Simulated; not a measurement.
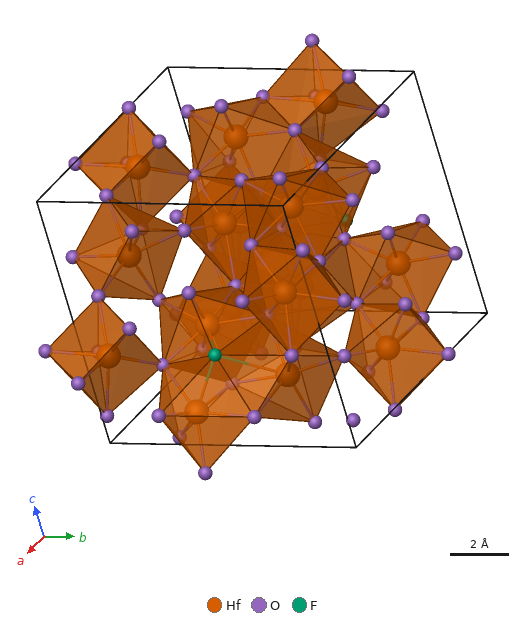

The structure as given in the input (polyhedral view of the cell of the calculation, seen at an oblique angle; polyhedra are completed across the faces of the cell). An atom can appear more than once, as a periodic image.

# Single-point calculation of Hf16O32F (part 1 of 2)

System: Hf16O32F (defect cell, 49 atoms in the cell).
Method: DFT PBE, scalar-relativistic, plane waves, PAW, spin-polarised.

The structure derives from a Materials Project entry.

The program's output
```
Engine: dft, x86_64-unknown-linux-gnu
Pseudopotentials: kind: paw
Pseudopotential: Hf, paw, valence charge 26, recommended cutoff 420 eV (normal), Hf.paw
Pseudopotential: O, paw, valence charge 6, recommended cutoff 420 eV (normal), O.paw
Pseudopotential: F, paw, valence charge 7, recommended cutoff 420 eV (normal), F.paw
Functional definition: PBE
  parameter kappa = 0.804
  parameter beta = 0.06672455060314922
  exchange = pbe_x(kappa = kappa, mu = beta*pi^2/3)
  correlation = pbe_c(beta = beta)
Crystal: 49 atoms, lattice volume = 525.859 Å³
Basis set: ecut = 420 eV, 10293 PW (Γ), exchange–correlation on 120×120×120 points (8 copies of the dense FFT grid, shifted against one another)
Bands: 370, of which v1, the nominal top of the filled ones, is band 308 counted from 1 (307 counted from 0)
Symmetry: 1 space group operations
Space group: P1 (ITA 1), of the structure as read, at distance tolerance 8.1e-5 Å
Magnetic group: BNS 1.1 (UNI 1), of the structure as read, at distance tolerance 8.1e-5 Å
k-points: 8
Non-local potential: Hf, projectors of the file, l = 0: 3, l = 1: 2, l = 2: 2, l = 3: 3
Non-local potential: O, projectors of the file, l = 0: 2, l = 1: 2, l = 2: 1
Non-local potential: F, projectors of the file, l = 0: 2, l = 1: 2, l = 2: 1
PAW form: soft (Blöchl's): semilocal exchange-correlation on the pseudo side does not see the compensation charge
PAW one-centre angular grid: Hf, 590 points (default); XC on 64 Gauss nodes
PAW one-centre angular grid: O, 110 points (default); XC on 64 Gauss nodes
PAW one-centre angular grid: F, 110 points (default); XC on 64 Gauss nodes
Initial density: superposition of atomic densities (chi_scale 0.1, normalization cell, long waves kept (reshape's long-wave potential 0.29 eV rms))
Starting moments: Σ|m| = 1.41 μB on 5 of 49 sites
Initial wavefunctions: pseudopotential atomic-orbital guess
Functional: x = pbe(κ = 0.804, μ = 0.2195149727645171), c = pbe(β = 0.06672455060314922)
SCF iter   1: F=—  HF=-270604.249101 eV  |F-HF|=—  |Δ(HF+E_count)|=         —  Δρ=6.52e-2 (↑6.52e-2 ↓6.39e-2)  dr2=1.01e2  dr2_m=2.68e-1  M=1.000 μB ∫|m|=1.172 μB  β_m=0.30  ethr=3.10e-3  ⟨swp⟩=5.0  Hψ=17793  notcnv=0  defer=368
Mixer restart at iter 1: flushing history
preconditioner: auto → Resta (q_TF=auto, 2.800 Å⁻¹)  ε∞=5.3  [insulator: Δε(μ)=0.530 eV  Ē_g=18.923 eV  σ=0.050 eV  W_gap=1.00  n_scr=196 (ndim 8)  ℏωp=39.1 eV  f_vac=0.000  D(μ)=0.00/eV (n_scr^D=0)  ε∞_Penn≈5.3]
spin=Collinear: Resta preconditioning applied to the charge; magnetization (m = ρ↑ − ρ↓) channel mixes plain (no charge-response kernel on spin).
SCF iter   2: F=—  HF=-270589.419147 eV  |F-HF|=—  |Δ(HF+E_count)|=    1.48e1  Δρ=3.20e-2 (↑3.11e-2 ↓3.20e-2)  dr2=2.63e1  dr2_m=1.75e-1  M=1.000 μB ∫|m|=1.131 μB  β_m=0.41  ethr=3.10e-3  ⟨swp⟩=3.5  Hψ=10915  notcnv=0  defer=891
SCF iter   3: F=—  HF=-270587.233129 eV  |F-HF|=—  |Δ(HF+E_count)|=    2.19e0  Δρ=1.69e-2 (↑1.59e-2 ↓1.69e-2)  dr2=5.77e0  dr2_m=6.99e-2  M=1.000 μB ∫|m|=1.115 μB  β_m=0.61  ethr=3.10e-3  ⟨swp⟩=2.3  Hψ=10845  notcnv=0  defer=883
SCF iter   4: F=—  HF=-270589.898714 eV  |F-HF|=—  |Δ(HF+E_count)|=    2.67e0  Δρ=5.36e-3 (↑4.94e-3 ↓5.36e-3)  dr2=3.87e-1  dr2_m=8.39e-3  M=1.000 μB ∫|m|=1.109 μB  β_m=0.68  ethr=9.39e-4  ⟨swp⟩=3.4  Hψ=11961  notcnv=0  defer=890
SCF iter   5: F=—  HF=-270590.029436 eV  |F-HF|=—  |Δ(HF+E_count)|=   1.31e-1  Δρ=2.47e-3 (↑2.11e-3 ↓2.47e-3)  dr2=8.85e-2  dr2_m=2.70e-3  M=1.000 μB ∫|m|=1.110 μB  β_m=0.75  ethr=6.29e-5  ⟨swp⟩=2.0  Hψ=11214  notcnv=0  defer=890
SCF iter   6: F=—  HF=-270590.055454 eV  |F-HF|=—  |Δ(HF+E_count)|=   2.60e-2  Δρ=9.45e-4 (↑9.45e-4 ↓8.95e-4)  dr2=1.38e-2  dr2_m=1.70e-4  M=1.000 μB ∫|m|=1.111 μB  β_m=0.64  ethr=1.44e-5  ⟨swp⟩=2.0  Hψ=10950  notcnv=0  defer=890
SCF iter   7: F=—  HF=-270590.046495 eV  |F-HF|=—  |Δ(HF+E_count)|=   8.96e-3  Δρ=3.59e-4 (↑3.44e-4 ↓3.59e-4)  dr2=2.23e-3  dr2_m=2.07e-5  M=1.000 μB ∫|m|=1.112 μB  β_m=0.82  ethr=2.24e-6  ⟨swp⟩=3.0  Hψ=11488  notcnv=0  defer=890
SCF iter   8: F=—  HF=-270590.049790 eV  |F-HF|=—  |Δ(HF+E_count)|=   3.29e-3  Δρ=2.06e-4 (↑1.89e-4 ↓2.06e-4)  dr2=6.12e-4  dr2_m=2.20e-5  M=1.000 μB ∫|m|=1.112 μB  β_m=0.80  ethr=3.63e-7  ⟨swp⟩=2.0  Hψ=11059  notcnv=0  defer=890
SCF iter   9: F=—  HF=-270590.049964 eV  |F-HF|=—  |Δ(HF+E_count)|=   1.74e-4  Δρ=1.14e-4 (↑9.53e-5 ↓1.14e-4)  dr2=1.43e-4  dr2_m=8.69e-6  M=1.000 μB ∫|m|=1.112 μB  β_m=0.74  ethr=9.95e-8  ⟨swp⟩=2.0  Hψ=10840  notcnv=0  defer=890
SCF iter  10: F=—  HF=-270590.049952 eV  |F-HF|=—  |Δ(HF+E_count)|=   1.21e-5  Δρ=3.14e-5 (↑3.14e-5 ↓2.77e-5)  dr2=1.49e-5  dr2_m=8.82e-7  M=1.000 μB ∫|m|=1.112 μB  β_m=0.85  ethr=2.33e-8  ⟨swp⟩=2.0  Hψ=10824  notcnv=0  defer=890
SCF iter  11: F=—  HF=-270590.049972 eV  |F-HF|=—  |Δ(HF+E_count)|=   2.04e-5  Δρ=1.97e-5 (↑1.86e-5 ↓1.97e-5)  dr2=5.83e-6  dr2_m=7.75e-8  M=1.000 μB ∫|m|=1.112 μB  β_m=0.72  ethr=2.43e-9  ⟨swp⟩=2.0  Hψ=10840  notcnv=0  defer=890
SCF iter  12: F=—  HF=-270590.049971 eV  |F-HF|=—  |Δ(HF+E_count)|=   1.35e-6  Δρ=8.31e-6 (↑6.25e-6 ↓8.31e-6)  dr2=6.77e-7  dr2_m=5.70e-8  M=1.000 μB ∫|m|=1.112 μB  β_m=0.80  ethr=9.47e-10  ⟨swp⟩=2.0  Hψ=10643  notcnv=0  defer=890
SCF iter  13: F=—  HF=-270590.049971 eV  |F-HF|=—  |Δ(HF+E_count)|=   5.03e-7  Δρ=3.90e-6 (↑3.53e-6 ↓3.90e-6)  dr2=2.12e-7  dr2_m=5.17e-9  M=1.000 μB ∫|m|=1.112 μB  β_m=0.75  ethr=1.10e-10  ⟨swp⟩=2.0  Hψ=9816  notcnv=0  defer=890
SCF iter  14: F=-270590.049971 eV  HF=-270590.049971 eV  |F-HF|=6.17e-9  |Δ(HF+E_count)|=   8.03e-9  Δρ=1.77e-6 (↑1.46e-6 ↓1.77e-6)  dr2=4.40e-8  dr2_m=8.59e-10  M=1.000 μB ∫|m|=1.112 μB  ethr=1.63e-11  ⟨swp⟩=10.2  Hψ=29503  notcnv=0
SCF 1 converged in 14 iterations: F = -270590.049971 eV  dr2 = 4.40e-8
  greatest PAW one-centre occupation: 0.999 electrons in one spin orbital (limit 2), on the Hf atom at site 6 (counted from 0), in its partial waves of l = 0
```

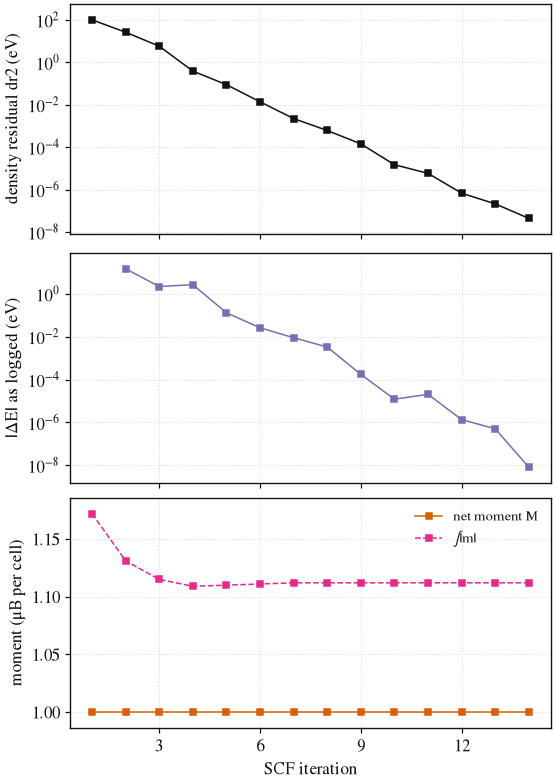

Convergence of the self-consistent field: density residual dr2, size of the energy change and magnetic moment against the SCF iteration. The residual falls at every step. The net moment stays at 1.0 μB per cell.

```
SCF converged after 14 iterations
Magnetization: 1.0000 μB (308.0000 up, 307.0000 down)
Absolute magnetization: 1.1154 μB (∫|ρ↑−ρ↓|, with the PAW one-centre terms)
Spin contamination: 0.0041 ħ² per cell (⟨S²⟩ above its minimum at these occupations)
Per-site moments (μB) at R_I (Å): [(0.0005317007131899532, 0.8299269237078232), (-5.562069865212847e-6, 0.8265860455890779), (-0.0008932570331175815, 0.832462888677024), (0.00012030299533531225, 0.8614995563267491), (0.00013474552100380585, 0.8337898404826655), (-0.0013947178110448035, 0.8419877689010062), (-0.0006964496382933485, 0.8351600998027668), (0.001287868955158677, 0.8387419024124793), (-0.00038845328420017926, 0.8303274335415055), (-0.0001840202357858225, 0.8346321473791896), (-0.0005931501779234426, 0.8285377423988647), (-0.00020606640633692215, 0.8339857114587401), (0.00035080841955099294, 0.8472376455692027), (-0.006044992565981573, 0.8535483120683961), (0.00045450499123263227, 0.8321004256624929), (0.00020513553904196268, 0.8354586754137815), (0.02098997137118821, 0.8303274335415055), (0.0001850093144342841, 0.8346321473791896), (0.0313235301678042, 0.8285377423988647), (0.00013140096317159535, 0.8339857114587401), (0.0021056228126574523, 0.8354586754137815), (0.001172695694737987, 0.8321004256624929), (0.35747116982186206, 0.8535483120683961), (0.0009454378306977214, 0.8472376455692027), (0.0006687549188364617, 0.8618209603919207), (0.0036836344247273157, 0.8741848599267495), (0.0016586564041385582, 0.8736651684696694), (0.004081224207708579, 0.8358981641250309), (0.0012809722056002968, 0.866696690324413), (0.0014172825306950736, 0.8644242720879427), (0.0001854730109456329, 0.8614995563267491), (0.0026773364797638816, 0.8717949454414531), (0.00622154446045789, 0.8677510265199601), (0.001553794515205351, 0.861059982296456), (8.17339676424533e-5, 0.8307579633972713), (0.007243591763741888, 0.8888526095996013), (0.0003711030697379221, 0.8703220435896718), (0.00014191353617774198, 0.8806312543663943), (0.0008997262518739397, 0.8673386929968426), (0.0005590340620959999, 0.8738067353672135), (0.002971841535240258, 0.832462888677024), (0.44917322184526126, 0.8596854961315192), (0.0015359107309535712, 0.8299269237078232), (0.0010466011078807081, 0.8265860455890779), (0.00090998264424931, 0.8337898404826655), (0.0027297311342356287, 0.8378900332323516), (0.01446162944309621, 0.8351600998027668), (0.0017311739006852368, 0.8387419024124793), (0.017313177591987573, 0.9010660305908241)]
Free energy (F): -270590.049971 eV
Harris-Foulkes:  -270590.049971 eV  (|F-HF|=6.17e-9)
Internal energy: -270590.049971 eV  (E = F + TS)
E sigma→0 (E₀):  -270590.049971 eV
Fermi energy:    15.860268 eV
--- Per-component energies (eV) ---
  E_band       = 841.316496
  E_kinetic    = 12600.831536
  E_local      = -92995.812385  (includes V_loc(G=0)·N_el)
  E_nonlocal   = -18271.130228
  E_hartree    = 42662.781055
  E_xc         = -7255.808092
  E_vxc        = -7394.824969  (∫ρ·V_xc dr)
  E_paw        = -116103.384464  (= ΣΔE_a)
  E_vpaw       = 21576.610756  (= ΣTr[D̂ρ^β])
  E_aug_tail   = 0.081522  (compensation charges beyond the density's cutoff)
  E_ewald      = -91227.608915
  E_smearing   = -0.000000  (= −TS)
  E_closure    = -0.000000  (closes the sum)
  Σ components = -270590.049971   (vs F -270590.049971, Δ=0.00e0)
--- Forces (eV/Å), atoms counted from 1 ---
  atom   1  Hf     0.01611676     0.01008721    -0.01295143
  atom   2  Hf     0.01527023     0.00338566     0.01174715
  atom   3  Hf    -0.00871349     0.00772711     0.00032385
  atom   4  Hf    -0.00097185    -0.00998913     0.02826958
  atom   5  Hf    -0.00451078    -0.01132938     0.00430049
  atom   6  Hf     0.01136154     0.00463172    -0.00216146
  atom   7  Hf    -0.01393775     0.00174211    -0.01540764
  atom   8  Hf     0.00420853    -0.00091268     0.00772610
  atom   9  Hf     0.01131064     0.01861403     0.00030102
  atom  10  Hf    -0.00629841    -0.00096580    -0.00872489
  atom  11  Hf    -0.00472407    -0.00435738     0.00425213
  atom  12  Hf    -0.00864102    -0.02042651    -0.00511848
  atom  13  Hf    -0.01065775    -0.00802283    -0.00643563
  atom  14  Hf    -0.00774306     0.03591927    -0.01276584
  atom  15  Hf    -0.01042054     0.00945067     0.01329739
  atom  16  Hf    -0.00262604    -0.01570375    -0.01097599
  atom  17  O      0.00082057    -0.01056451    -0.00756944
  atom  18  O     -0.00486692     0.00329605    -0.00191721
  atom  19  O     -0.00350466     0.01616767     0.00943347
  atom  20  O      0.00663890    -0.00376990    -0.00213269
  atom  21  O     -0.00231562     0.00361235     0.00225446
  atom  22  O     -0.00543420     0.00618704     0.00244745
  atom  23  O      0.00662130    -0.00900609     0.00737927
  atom  24  O     -0.00478473     0.01286600     0.00526708
  atom  25  O      0.00306663    -0.00964690     0.00196160
  atom  26  O     -0.00465221    -0.00576972    -0.00061981
  atom  27  O      0.00314505     0.00256342     0.00359936
  atom  28  O     -0.00539196     0.00959370    -0.00725649
  atom  29  O     -0.00359083    -0.01101615    -0.00437385
  atom  30  O     -0.00301321    -0.01294751     0.00861140
  atom  31  O      0.00102780    -0.00815015     0.00209019
  atom  32  O      0.00061894     0.01297716     0.00268283
  atom  33  O      0.00924636    -0.01135719     0.00060420
  atom  34  O      0.00422884    -0.00639474     0.00807124
  atom  35  O      0.00492171    -0.00625690     0.00292174
  atom  36  O      0.00896411     0.00125028    -0.00133694
  atom  37  O     -0.00047554    -0.00625703    -0.00941246
  atom  38  O     -0.00452738    -0.00076051    -0.00136279
  atom  39  O     -0.00170492     0.00156054    -0.00790238
  atom  40  O     -0.00095332    -0.00254467     0.00192072
  atom  41  O      0.00115025     0.00302963     0.00531956
  atom  42  O      0.00562087     0.01658178    -0.01933535
  atom  43  O     -0.00189134    -0.00365896     0.00083811
  atom  44  O     -0.00186495     0.00322848    -0.00267590
  atom  45  O     -0.00235549     0.00435269    -0.00230067
  atom  46  O      0.00049351     0.00229916    -0.00389076
  atom  47  O      0.01503946    -0.00661092    -0.00140279
  atom  48  O      0.00492888     0.00673940     0.00143879
  atom  49  F     -0.00425588    -0.01138614     0.01087512
  max |Σ_I F_I| component: 9.66e-5 eV/Å
--- Band table (eV; the first three rows and the last of 16) ---
  k-point 0 ↑: bands = ["-45.1197", "-45.1166", "-45.0116", "-44.9237", "-44.9178", "-44.9155", "-44.9082", "-44.8899", "-44.8802", "-44.8756", ... 160 levels left out ..., "5.2789", "5.2805", "5.2825", "5.2836", "5.2852", "5.2859", "5.2871", "5.2898", "5.2925", "5.2949", "5.2957", "5.2986", "5.2996", "5.3012", "5.3028", "5.3053", "5.3107", "5.3115", "5.3142", "5.3167", "5.3193", "5.3266", "5.3334", "5.3450", "5.3483", "5.3777", "5.3807", "5.3896", "5.3984",
      "5.3992", "5.4012", "5.4253", "5.4287", "5.4339", "5.4379", "5.4519", "5.4529", "5.4619", "5.4695", "9.3920", "9.5974", "9.6914", "9.9584", "10.0333", "10.1706", "10.4217", "10.4652", "10.4899", "10.5489", "10.6161", "10.7208", "10.8144", "10.8645", "10.9005", "10.9218", "10.9677", "11.0223", "11.0675", "11.1110", "11.2212", "11.2718", "11.3727", "11.4412", "11.5165", "11.5429", "11.5862", "11.6374", "11.6869", "11.7206",
      "11.8265", "11.8805", "11.9322", "11.9844", "12.0570", "12.0883", "12.1541", "12.2113", "12.2427", "12.2651", "12.2879", "12.3424", "12.4088", "12.4170", "12.4996", "12.5853", "12.6287", "12.7257", "12.7450", "12.8028", "12.8538", "12.9029", "13.0281", "13.0399", "13.1214", "13.1950", "13.2371", "13.2431", "13.3346", "13.3729", "13.4006", "13.4505", "13.5268", "13.6038", "13.6643", "13.7168", "13.7735", "13.8040", "13.8605", "13.8890",
      "13.9002", "13.9299", "14.0130", "14.0406", "14.0753", "14.1077", "14.1683", "14.2347", "14.2379", "14.3199", "14.3958", "14.4333", "14.4835", "14.4961", "14.5592", "14.6102", "14.6802", "14.7126", "14.7724", "14.8322", "14.8571", "14.9058", "14.9910", "15.0221", "15.1060", "15.1969", "15.2603", "15.3039", "15.3590", "19.9730", "20.0587", "20.1810", "20.3436", "20.3852", "20.4948", "20.5083", "20.5720", "20.6406", "20.7411", "20.7462",
      "20.8088", "20.8441", "20.9120", "20.9785", "21.0770", "21.1333", "21.2227", "21.2999", "21.3575", "21.4117", "21.4376", "21.5235", "21.5953", "21.6550", "21.6764", "21.7328", "21.8036", "21.8363", "21.8687", "21.9808", "22.1267", "22.1733", "22.2149", "22.2514", "22.2858", "22.3647", "22.5247", "22.5627", "22.5961", "22.6728", "22.8050", "22.8537", "22.9656", "23.0207", "23.0652", "23.1089", "23.2476", "23.3146", "23.5135", "23.5790",
      "23.7272", "23.7630", "23.7884", "23.8467", "23.9114", "23.9518", "24.0119", "24.0847", "24.1606", "24.2520", "24.4257"]
  k-point 1 ↑: bands = ["-45.1196", "-45.1167", "-45.0116", "-44.9236", "-44.9179", "-44.9154", "-44.9081", "-44.8898", "-44.8804", "-44.8753", ... 160 levels left out ..., "5.2785", "5.2803", "5.2813", "5.2835", "5.2846", "5.2867", "5.2886", "5.2911", "5.2923", "5.2933", "5.2953", "5.2956", "5.3003", "5.3015", "5.3045", "5.3050", "5.3072", "5.3147", "5.3159", "5.3179", "5.3235", "5.3263", "5.3342", "5.3422", "5.3457", "5.3775", "5.3824", "5.3903", "5.3977",
      "5.3993", "5.4014", "5.4232", "5.4279", "5.4330", "5.4380", "5.4515", "5.4531", "5.4622", "5.4689", "9.2522", "9.5606", "9.8397", "10.1201", "10.1385", "10.3188", "10.3624", "10.4496", "10.4938", "10.5031", "10.5690", "10.6497", "10.7113", "10.7397", "10.7868", "10.8432", "10.9726", "10.9887", "11.0191", "11.1481", "11.2077", "11.2880", "11.3121", "11.3465", "11.4022", "11.5111", "11.6239", "11.6629", "11.6959", "11.7677",
      "11.7938", "11.8726", "11.9217", "11.9849", "12.0200", "12.0860", "12.1247", "12.1642", "12.2035", "12.2727", "12.3135", "12.3750", "12.4455", "12.4875", "12.5505", "12.6161", "12.6920", "12.7246", "12.8663", "12.8780", "12.9448", "12.9945", "13.0421", "13.0892", "13.1540", "13.2290", "13.2640", "13.2778", "13.3513", "13.4068", "13.4506", "13.5078", "13.5159", "13.5640", "13.5738", "13.6325", "13.6766", "13.7493", "13.7941", "13.8489",
      "13.8714", "13.9453", "13.9882", "14.0368", "14.1147", "14.1303", "14.1513", "14.1892", "14.2694", "14.3562", "14.3917", "14.5278", "14.5492", "14.6407", "14.6741", "14.6973", "14.7170", "14.7612", "14.7889", "14.8728", "14.8835", "14.9280", "14.9699", "15.0117", "15.0328", "15.0380", "15.1259", "15.2176", "15.2534", "20.0804", "20.1589", "20.1916", "20.3304", "20.3910", "20.4186", "20.4683", "20.5168", "20.6015", "20.6550", "20.7422",
      "20.8137", "20.8285", "20.8974", "20.9561", "21.0108", "21.2235", "21.2621", "21.3235", "21.4174", "21.4303", "21.4989", "21.5117", "21.6145", "21.6215", "21.6824", "21.7218", "21.7891", "21.8530", "21.9059", "21.9603", "22.0660", "22.1190", "22.1810", "22.2726", "22.3549", "22.3936", "22.5043", "22.6094", "22.6763", "22.8214", "22.8474", "22.9193", "23.0441", "23.0671", "23.1145", "23.2015", "23.3319", "23.3818", "23.4301", "23.5345",
      "23.6761", "23.7182", "23.7748", "23.8959", "23.9682", "24.0038", "24.1224", "24.1420", "24.2177", "24.2430", "24.3516"]
```

The run behind this (49 atoms in its input) took 2.4 min of wall time on 4 threads of Intel Xeon 6975P-C (Granite Rapids), with a peak memory of 4.9 GiB. Launch command: `dft run input.yaml --threads 4 --pin off --max-ram 10240MiB --backend cpu --events-out ev --progress --plain --runs-dir out`. The host was shared, and the program was a development build.
